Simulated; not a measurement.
# Bands by layer and vacuum level of the (001) face of TiS2 (9-atom slab), part 3 of 4

How far below the vacuum do the levels of the (001) face of TiS2 (9-atom slab) lie, and where along the normal do they sit?

DFT, PBE, plane-wave PAW, default files, scalar-relativistic.

So far. Step 2 (The crystal that the slab is cut from): The DOS rests on a finite mesh, so a small value at the Fermi level is uncertain. At the Fermi level the DOS is 0.14 states/eV a cell, a small value.

## Step 4: Layer-resolved bands, DOS and potential

This is the main run. States are solved along the surface zone's path and weighed by where they lie along the normal, since photoemission sees the top layers.

Input file input.yaml:

```yaml
crystal:
  lattice:
    - [3.412, 0.0, 0.0]
    - [-1.706, 2.9548786777, 0.0]
    - [0.0, 0.0, 30.2375]
  atoms:
    - { symbol: S, position: [0.6666666667, 0.3333333333, 0.7603770142] }
    - { symbol: Ti, position: [0.0, 0.0, 0.71333282] }
    - { symbol: S, position: [0.3333333333, 0.6666666667, 0.6663589824] }
    - { symbol: S, position: [0.6666666667, 0.3333333333, 0.547085573] }
    - { symbol: Ti, position: [0.0, 0.0, 0.5] }
    - { symbol: S, position: [0.3333333333, 0.6666666667, 0.452914427] }
    - { symbol: S, position: [0.6666666667, 0.3333333333, 0.3336410176] }
    - { symbol: Ti, position: [0.0, 0.0, 0.28666718] }
    - { symbol: S, position: [0.3333333333, 0.6666666667, 0.2396229858] }
kpoints:
  mp_grid: { grid: [12, 12, 1] }
scf:
  occupations: { method: fermi_dirac, width: 0.02 }
  n_extra_bands: 11
hamiltonian:
  xc: pbe
  pseudopotentials: { kind: paw }
output:
  forces: true
  write_potential: true
  volumetric_format: []
  efg: { contact_densities: true }
  dos:
    projected: true
    de: 0.05
    e_range: [-30, 12]
    method: { smearing: { sigma: 0.12, scheme: gaussian } }
  eigenstates:
    kpoints:
      - [0.33333333, 0.33333333, 0.0]
      - [0.31666667, 0.31666667, 0.0]
      - [0.3, 0.3, 0.0]
      - [0.28333333, 0.28333333, 0.0]
      - [0.26666667, 0.26666667, 0.0]
      - [0.25, 0.25, 0.0]
      # [... 40 more points ...]
      - [0.36666667, 0.26666667, 0.0]
      - [0.35, 0.3, 0.0]
    e_range: [-8.0, 6.0]
    unfold:
      supercell_matrix: [[1, 0, 0], [0, 1, 0], [0, 0, 1]]
      layers:
        axis: 3
        edges: [0.107337, 0.310153, 0.429469, 0.570531, 0.689846, 0.892662]
```

Started as:

```sh
dft run input.yaml --threads 4 --pin off --max-ram 12288MiB --backend cpu --events-out ev --progress --plain --runs-dir out
```

Numbers of over 12 decimals in the logs are rounded to 6 here.

What it wrote:

```text
[...]
Crystal: 9 atoms, lattice volume = 304.856 Å³
Basis set: ecut = 420 eV, 5957 PW (Γ), exchange–correlation on 48×48×432 points (8 copies of the dense FFT grid, shifted against one another)
Bands: 47, of which v1, the nominal top of the filled ones, is band 36 counted from 1 (35 counted from 0)
Symmetry: 12 space group operations
[...]
k-points: 19 of 144
[...]
SCF iter   1: F=—  HF=-12923.095726 eV  |F-HF|=—  |Δ(HF+E_count)|=         —  Δρ=2.83e-3  dr2=4.96e-2  ethr=1.77e-3  ⟨swp⟩=7.3  Hψ=3845  notcnv=0  defer=2
[...]
SCF iter   7: F=-12923.093248 eV  HF=-12923.093248 eV  |F-HF|=1.48e-8  |Δ(HF+E_count)|=   1.63e-7  Δρ=4.65e-6  dr2=8.87e-8  ethr=1.39e-10  ⟨swp⟩=15.0  Hψ=7255  notcnv=0
SCF 1 converged in 7 iterations: F = -12923.093248 eV  dr2 = 8.87e-8
[...]
SCF converged after 7 iterations
Free energy (F): -12923.093248 eV
[...]
Internal energy: -12923.090632 eV  (E = F + TS)
E sigma→0 (E₀):  -12923.091940 eV
Entropy (-TS):   -0.002617 eV (-0.291 meV/atom)
Fermi energy:    1.904951 eV
[...]
--- Forces (eV/Å), atoms counted from 1 ---
  atom   1  S      0.00000000    -0.00000000    -0.01558359
  atom   2  Ti    -0.00000000     0.00000000     0.00289064
  atom   3  S     -0.00000000     0.00000000     0.01654987
  atom   4  S     -0.00000000    -0.00000000    -0.04148201
  atom   5  Ti     0.00000000     0.00000000     0.00000000
  atom   6  S      0.00000000     0.00000000     0.04148201
  atom   7  S     -0.00000000    -0.00000000    -0.01654987
  atom   8  Ti     0.00000000    -0.00000000    -0.00289064
  atom   9  S      0.00000000     0.00000000     0.01558359
  max |Σ_I F_I| component: 3.70e-17 eV/Å
[...]
atom   1  S  V_zz =    -2.073471   η = 0.0000   by run symmetry: allowed
            electrostatic potential = -1627.672253 V   contact ρ = 19769.660889 e/Å³
  atom   2  Ti V_zz =    -1.975057   η = 0.0000   by run symmetry: allowed
            electrostatic potential = -2518.752664 V   contact ρ = 56786.550690 e/Å³
  atom   3  S  V_zz =    -1.853027   η = 0.0000   by run symmetry: allowed
            electrostatic potential = -1627.656740 V   contact ρ = 19769.682408 e/Å³
  atom   4  S  V_zz =    -1.889838   η = 0.0000   by run symmetry: allowed
            electrostatic potential = -1627.662262 V   contact ρ = 19769.714165 e/Å³
  atom   5  Ti V_zz =    -1.997339   η = 0.0000   by run symmetry: allowed
            electrostatic potential = -2518.758430 V   contact ρ = 56786.511887 e/Å³
  atom   6  S  V_zz =    -1.889838   η = 0.0000   by run symmetry: allowed
            electrostatic potential = -1627.662262 V   contact ρ = 19769.714165 e/Å³
  atom   7  S  V_zz =    -1.853027   η = 0.0000   by run symmetry: allowed
            electrostatic potential = -1627.656740 V   contact ρ = 19769.682408 e/Å³
  atom   8  Ti V_zz =    -1.975057   η = 0.0000   by run symmetry: allowed
            electrostatic potential = -2518.752664 V   contact ρ = 56786.550690 e/Å³
  atom   9  S  V_zz =    -2.073471   η = 0.0000   by run symmetry: allowed
            electrostatic potential = -1627.672253 V   contact ρ = 19769.660889 e/Å³
--- Band table (eV; the first three rows and the last of 19) ---
  k-point 0: bands = [... 32 lower, 1.8969, 1.8969, 1.9115, 1.9115, 2.3277, 2.3277, 2.3278, 2.3278, ... 7 higher]
  k-point 1: bands = [... 32 lower, 1.2195, 1.4933, 1.5017, 1.5183, 2.4935, 2.4990, 2.5102, 2.7065, ... 7 higher]
  k-point 2: bands = [... 32 lower, 1.0115, 1.0215, 1.0407, 1.1923, 2.4201, 2.4409, 2.4649, 3.1210, ... 7 higher]
  k-point 18: bands = [... 32 lower, -0.5164, -0.5164, -0.4678, -0.4678, 3.0051, 3.0054, 3.0200, 3.4375, ... 7 higher]
```

Run time: 12 s. Hardware: 4 threads of Arm Neoverse V2, shared host; peak memory 0.9 GiB; 47 s of CPU time.

This step gave:

```yaml
free_energy: -12923.0932 eV
energy_at_zero_smearing: -12923.0919 eV
smearing_term_ts: 0.002617 eV
fermi_energy: 1.905 eV
share_of_occupied_states_in_no_projected_shell: 0.0094 of the occupied states in the window
dos_at_the_fermi_level: 1.582 states/eV/cell
```

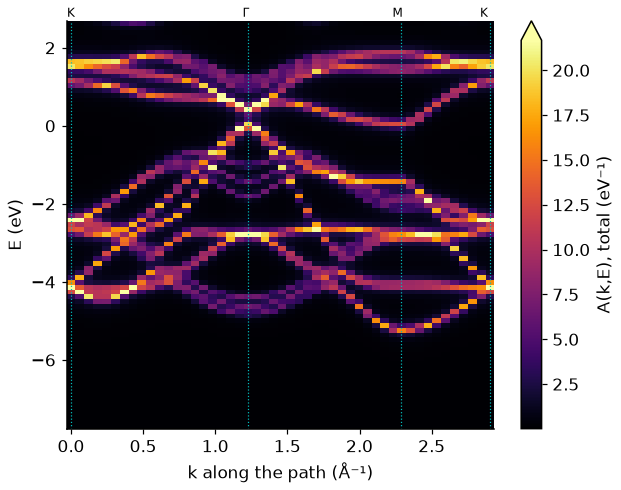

A(k,E), total over k along the path and E. Zero: Fermi level.

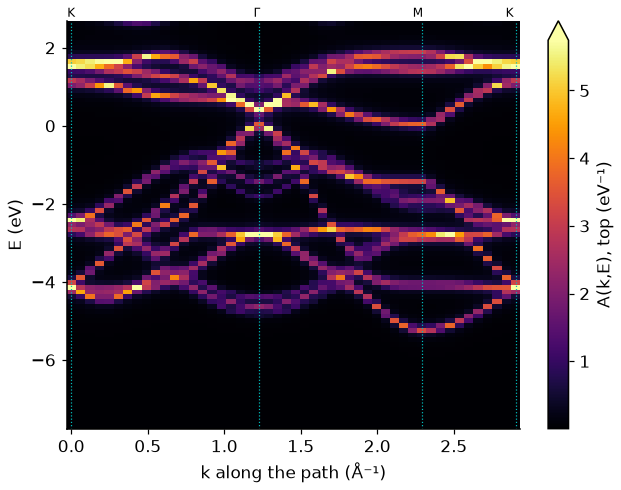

A(k,E), top over k along the path and E. Zero: Fermi level.

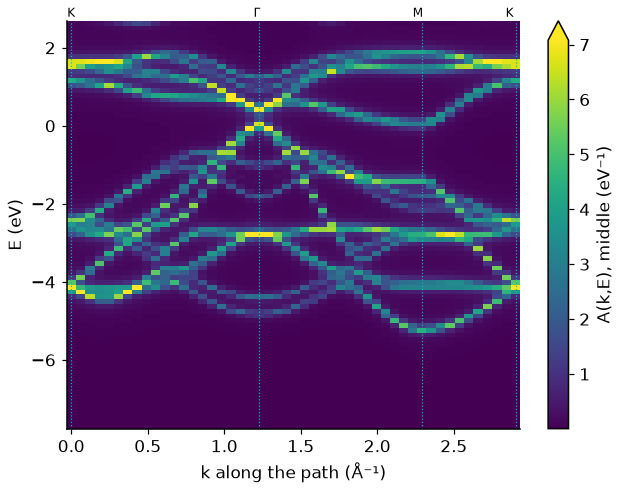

A(k,E), middle over k along the path and E. Zero: Fermi level.

Peaks of A(k,E) at the labelled points: for each region the eleven nearest the zero at most, each over 6 % of that point's highest, and the highest may be left out; weight and spread sum the levels within three half widths or 0.3 eV, so near peaks share levels. Peaks of the spectral function, the first 40 of 78 rows:

```tsv
point	weight on	E (eV)	A (1/eV)	weight near the peak	rms spread of levels (eV)
K	total	-4.18	33.66	9	0.069
K	total	-2.66	12.91	9	0.12
K	total	-2.6	13.06	9	0.12
K	total	-2.42	26.73	8	0.096
K	total	1.1	19.01	3	0.007
K	total	1.58	26.47	6	0.038
K	top	-4.16	7.316	1.834	0.065
K	top	-2.66	2.76	1.911	0.116
K	top	-2.42	6.715	1.764	0.097
K	top	1.1	5.832	0.896	0.001
K	top	1.58	8.691	1.777	0.033
K	middle	-4.16	10.27	2.837	0.071
K	middle	-2.72	3.519	1.719	0.105
K	middle	-2.58	4.284	2.502	0.126
K	middle	-2.46	6.517	2.502	0.126
K	middle	-2.38	6.415	2.063	0.084
K	middle	1.12	6.431	0.998	0.002
K	middle	1.54	7.38	1.902	0.047
K	middle	1.62	7.697	1.902	0.047
Γ	total	-4.4	6.763	2	0.11
Γ	total	-2.78	37.13	6	0.008
Γ	total	-1.82	6.459	1	0
Γ	total	-1.42	6.666	1	0
Γ	total	-1	6.656	1	0
Γ	total	0	36.92	6	0.01
Γ	total	0.42	37.73	6	0.006
Γ	total	0.96	7.623	3	0.115
Γ	total	1.1	8.098	3	0.115
Γ	total	1.24	7.408	3	0.115
Γ	top	-4.4	1.4	0.549	0.106
Γ	top	-2.78	9.417	1.483	0.002
Γ	top	-1.82	1.06	0.16	0
Γ	top	-1.42	1.949	0.298	0
Γ	top	-1	1.08	0.158	0
Γ	top	0	6.722	1.08	0.008
Γ	top	0.42	11.55	1.8	0.001
Γ	top	0.96	1.842	0.761	0.1
Γ	top	1.1	2.739	0.761	0.1
Γ	top	1.22	1.388	0.761	0.1
Γ	middle	-4.82	2.439	0.393	0.021
```

The DOS has structure finer than the step of the table below, so its rows give means over 1 eV, whole bins alone (the curve runs from -15.4 to 2.42 eV). Peaks (eV: height): total -12.0: 20.8, -4.1: 17.3, -2.8: 24.4, 1.5: 19.6; S 3p -4.1: 13.5, -2.8: 15.5, -1.8: 9.38, -1.4: 7.71; Ti 3d -2.8: 8.18, 0.7: 7.61, 1.5: 16.4; S 3s -12.0: 18.5; Ti 4s -13.3: 0.796, -13.0: 0.794, -12.7: 0.773, -12.4: 0.598.

* holds the states left over by the projection beside any projected weight of its own. Table of DOS by E, zero at the Fermi level; means over each step; values in states/eV/cell:

```tsv
E (eV)	total	S 3p	Ti 3d	S 3s	Ti 4s	Ti 4p*
-14	0.146	0.00184	8.0e-5	0.0837	0.0595	1.3e-4
-13	2.35	0.0568	0.0177	1.59	0.671	0.0118
-12	9.50	0.125	0.684	8.37	0.260	0.0576
-11	3.6e-4	0	2.4e-5	3.3e-4	0	3.2e-6
-10	0	0	0	0	0	0
-9	0	0	0	0	0	0
-8	0	0	0	0	0	0
-7	0	0	0	0	0	0
-6	3.7e-4	2.5e-4	6.9e-5	0	5.1e-5	3.3e-6
-5	2.74	1.86	0.501	0.0622	0.284	0.0335
-4	8.90	6.62	1.54	0.269	0.311	0.167
-3	11.5	7.60	3.51	0.164	0.0914	0.159
-2	7.65	6.11	1.16	0.180	0.0590	0.137
-1	4.89	4.16	0.596	0.0430	0.0103	0.0754
0	2.57	0.616	1.84	0.0348	0.0212	0.0589
1	8.75	1.66	6.89	0.0303	0.0331	0.136
```

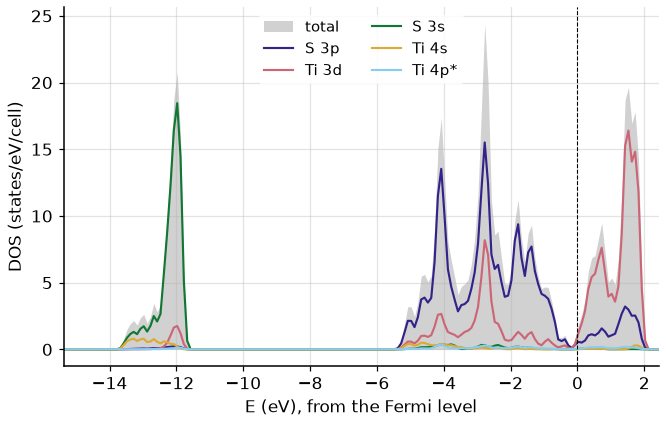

DOS against E.

This run's widths, added to any smearing of the DOS itself: Gaussian 0.35 eV, Lorentzian 0.2 eV plus 0.03 an eV of depth. The intensity by binding energy, zero at the Fermi level; values in % of the maximum within 13 eV:

```tsv
binding energy (eV)	21.2 eV	100 eV	1486.7 eV	5414.7 eV	5950 eV
0	4.96	4.91	1.51	0.500	0.471
2	55.5	46.3	18.6	6.15	5.77
4	67.0	58.2	23.9	9.30	8.87
6	2.39	2.30	1.18	0.674	0.660
8	0.565	0.854	0.939	0.821	0.818
10	0.266	1.56	2.92	2.87	2.87
12	-	46.3	97.9	97.9	97.9
14	-	2.65	5.98	6.05	6.06
```

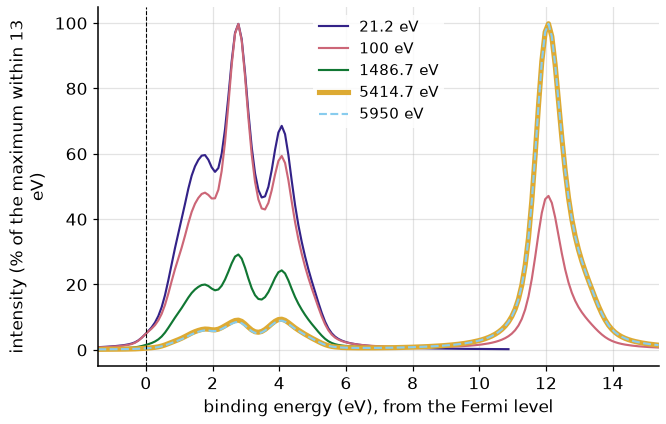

Intensity against binding energy.

Maxima picked by a test of local sharpness, so broad peaks and shoulders can be missing; peaks within 0.45 eV of a curve's cut are left out. Valence peaks, by row:

```tsv
photon energy (eV)	binding energy (eV)	height (% of the maximum within 13 eV)	main shell	its share (%)
21.2	4.05	68.59	S 3p	81.5
21.2	2.75	100	S 3p	69.07
21.2	1.75	59.75	S 3p	85.99
100	12.05	47.27	S 3s	81.25
100	4.05	59.39	S 3p	59.21
100	2.75	100	Ti 3d	55.25
100	1.75	48.14	S 3p	67.15
1487	12.05	100	S 3s	98.35
1487	4.05	24.37	S 3p	74.95
1487	2.75	29.25	S 3p	77.21
1487	1.75	20.02	S 3p	83.85
5415	12.05	100	S 3s	98.77
5415	4.05	9.414	S 3p	44.84
5415	2.75	9.122	S 3p	57.25
5950	12.05	100	S 3s	98.76
5950	4.05	8.974	S 3s	42.37
5950	2.75	8.538	S 3p	54.78
```

From the Fermi level. Table of planar mean, electrostatic potential by z:

```tsv
z (Å)	planar mean, electrostatic potential (eV)
0	5.78
2	5.78
4	5.77
6	4.91
8	-6.19
10	-6.52
12	5.47
14	-6.69
16	-6.19
18	5.29
20	-5.72
22	-7.49
24	3.89
26	5.77
28	5.78
30	5.78
```

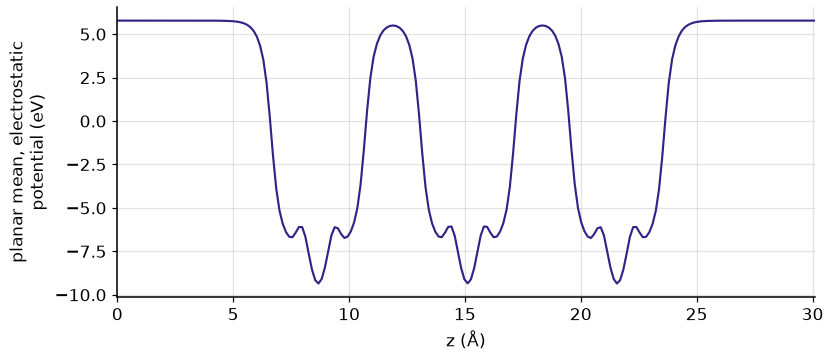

Planar mean, electrostatic potential, plotted against z.

The intensity has structure finer than the step of the table below, so its rows give means over 2 eV, whole bins alone (the curve runs from -15.4 to 1.43 eV). Peaks (eV: height): S K-beta -4.1: 80.2, -2.8: 99.8; S K-beta, E along x -4.1: 84.4, -2.7: 101; S K-beta, E along y -4.1: 84.4, -2.7: 101; S K-beta, E along z -2.9: 100; S L2,3 -12.1: 99.1.

Shapes are the site's partial DOS without matrix elements, which overweights lines from ligand s bands. Intensity against emission energy less the core level's binding energy, zero at the Fermi level; means over each step; values in % of the unpolarised maximum:

```tsv
emission energy less the core level's binding energy (eV)	S K-beta	S K-beta, E along x	S K-beta, E along y	S K-beta, E along z	S L2,3	Ti L-alpha
-14	0.585	0.529	0.529	0.697	6.40	0.645
-12	1.31	1.18	1.18	1.57	46.2	6.72
-10	0.959	0.962	0.962	0.955	2.20	0.666
-8	1.91	1.98	1.98	1.76	0.479	0.515
-6	10.1	11.5	11.5	7.40	0.318	3.10
-4	66.2	67.8	67.8	62.9	2.12	33.1
-2	80.9	77.0	77.0	88.8	1.92	43.0
0	17.2	15.4	15.4	20.5	0.150	5.04
```

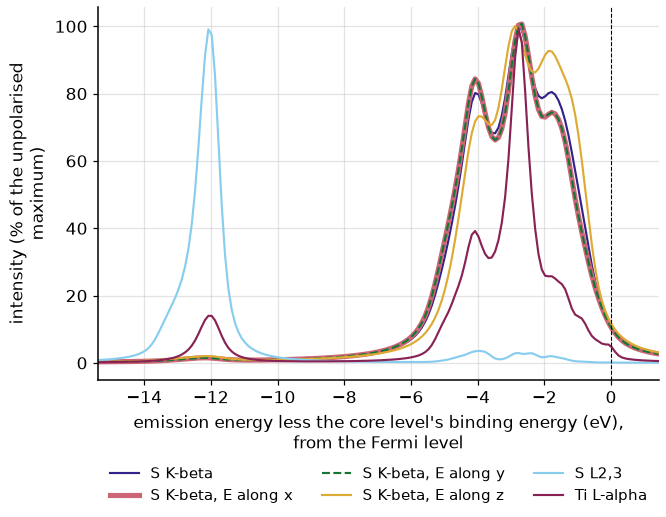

Intensity against emission energy less the core level's binding energy.

Shapes are the site's partial DOS without matrix elements, which overweights lines from ligand s bands. Emission peaks, by row:

```tsv
line	energy (eV)	height (%)
S K-beta	-4.05	80.42
S K-beta	-2.75	100
S K-beta	-1.8	80.51
S K-beta, E along x	-4.05	84.45
S K-beta, E along x	-2.7	101.1
S K-beta, E along x	-1.75	74.46
S K-beta, E along y	-4.05	84.45
S K-beta, E along y	-2.7	101.1
S K-beta, E along y	-1.75	74.46
S K-beta, E along z	-3.95	73.41
S K-beta, E along z	-2.9	100.1
S K-beta, E along z	-1.85	92.82
S L2,3	-12.05	100
Ti L-alpha	-12.05	14.15
Ti L-alpha	-4.1	39.27
Ti L-alpha	-2.75	100
```

Recipe: projected DOS times atomic cross section and asymmetry factor (linear light, 10° from the polarisation), occupied states only, Fermi edge at 77 K, a Lorentzian width of 0.2 eV growing by 0.03 eV per eV of binding energy, and a resolution of 0.35 eV. Each atom is damped by exp[−depth/(λ cos θ)], θ = 30° from the normal, λ from the universal curve. Curves are cut 10 eV under the photon energy, above any shell that the free atom's threshold puts out of reach, or at the lower edge of the window: 10.9 eV at 21.2 eV, 15.4 eV at 100 eV, 15.4 eV at 1486.7 eV, 15.4 eV at 5414.7 eV and 15.4 eV at 5950 eV. A star in tables and legends marks shells that hold the states left over by the projection (0.9 % of the filled ones), a stand-in for orbitals that the files don't project on. Matrix elements of the solid and inelastic losses aren't modelled, nor non-dipole terms, which matter above 3 keV.

Share of each shell in the spectrum's area (%), by photon energy:

```tsv
shell	21.2 eV	100 eV	1486.7 eV	5414.7 eV	5950 eV
S 3s	0.0	19.3	64.9	86.4	87.2
S 3p	78.5	43.5	29.8	9.1	8.3
Ti 4s	0.2	0.6	2.4	4.1	4.2
Ti 3d	21.3	36.6	2.7	0.3	0.3
```

Cross sections used, in Mb an electron:

```tsv
shell	21.2 eV	100 eV	1486.7 eV	5414.7 eV	5950 eV
S 3s	-	0.12	9.8e-4	4.3e-5	3.4e-5
S 3p	1.1	0.13	2.5e-4	3.5e-6	2.5e-6
Ti 4s	0.081	0.022	2.3e-4	1.3e-5	1.0e-5
Ti 3d	2.5	0.44	9.2e-5	4.4e-7	3.0e-7
```

Regions along c: top from 20.9 to 27.0 Å, middle from 13.0 to 17.3 Å.

States with weight above 0.08 nearest the zero at K of the zone, within the window kept, -5.2 to 2.7 eV (levels that the program groups as degenerate share a row):

```tsv
E (eV)	weight, total	weight, top	weight, middle
-2.59	1.00	0.12	0.48
-2.47	2.00	0.32	0.76
-2.42	2.00	0.67	0.04
-2.37	2.00	0.38	0.78
1.10	1.00	0.44	0.02
1.10	1.00	0.45	0.00
1.11	1.00	0.01	0.98
1.53	2.00	0.46	0.91
1.58	2.00	0.88	0.01
1.63	2.00	0.44	0.98
```

States with weight above 0.08 nearest the zero at Γ of the zone, within the window kept, -5.2 to 2.7 eV (levels that the program groups as degenerate share a row):

```tsv
E (eV)	weight, total	weight, top	weight, middle
-1.00	1.00	0.16	0.36
-0.02	2.00	0.33	0.73
-0.01	2.00	0.54	0.00
0.01	2.00	0.21	1.17
0.42	2.00	0.89	0.02
0.42	2.00	0.90	0.00
0.43	2.00	0.01	1.98
0.95	1.00	0.23	0.37
1.10	1.00	0.38	0.01
1.23	1.00	0.16	0.51
```

States with weight above 0.08 nearest the zero at M of the zone, within the window kept, -5.2 to 2.7 eV (levels that the program groups as degenerate share a row):

```tsv
E (eV)	weight, total	weight, top	weight, middle
-1.77	1.00	0.15	0.39
-1.44	1.00	0.17	0.39
-1.41	1.00	0.29	0.00
-1.39	1.00	0.12	0.56
0.00	1.00	0.22	0.42
0.05	1.00	0.39	0.00
0.10	1.00	0.17	0.50
1.45	1.00	0.49	0.00
1.45	1.00	0.49	0.00
1.46	1.00	0.00	1.00
```

The largest force component on a free atom is 0.017 eV/Å, so the atoms are at rest for these settings too. At the Fermi level the DOS is 1.58 states/eV a cell, and on the broadened curves Ti 3d holds 63 % of the total there.

(Part 3 of 4 ends here.)

[Logs are printed without paths, hosts, clocks, repeated set-up lines and the standing remarks that a program may print on its own settings, such as how far it seeks lower states.]

[Hosts, paths, dates, database ids (printed as entryN), source tags and the programs' standing remarks are cut or masked in the printed files.]

[Maps of the electrostatic potential energy from the program leave out the sawtooth potential of an applied field or a dipole correction, so their vacuum need not be flat; work functions include it.]
